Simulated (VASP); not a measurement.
# The crystal structure of EuCd₂As₂

EuCd₂As₂, trigonal, space group P3̄m1 (No. 164), a = 4.371 Å and c = 6.980 Å. This is the relaxed structure, by LDA in VASP.

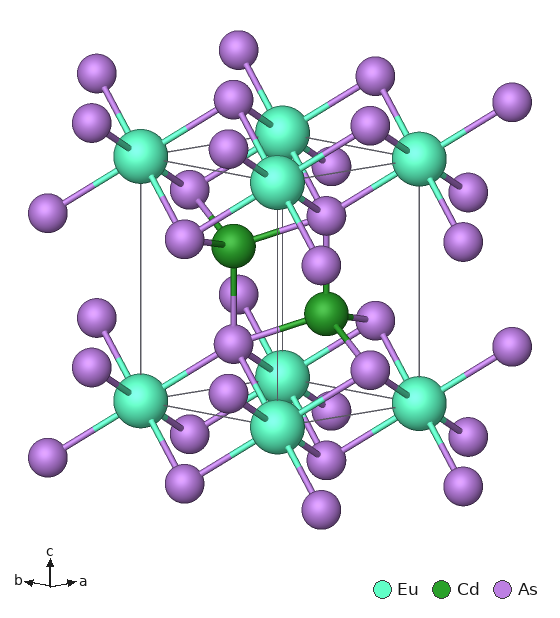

Thin lines mark the conventional cell. Atoms beyond the cell are drawn where they complete the neighbours of those inside.

## Read from the plot

1. By how many As atoms is Eu surrounded, and in which shape?
2. By how many As atoms is Cd surrounded, and in which shape?

## Answers

1. Six As, at the corners of an octahedron, 3.01 Å away.
2. Four As, at the corners of a tetrahedron, three at 2.68 Å and one at 2.80 Å.

Measured cost: 12 min on 8 MPI ranks of Intel Xeon 6975P-C (Granite Rapids), shared host (VASP, cell relaxation, LDA, spin-polarised, EuCd2As2, 5 atoms, k-mesh 9×9×6, cutoff 450 eV).
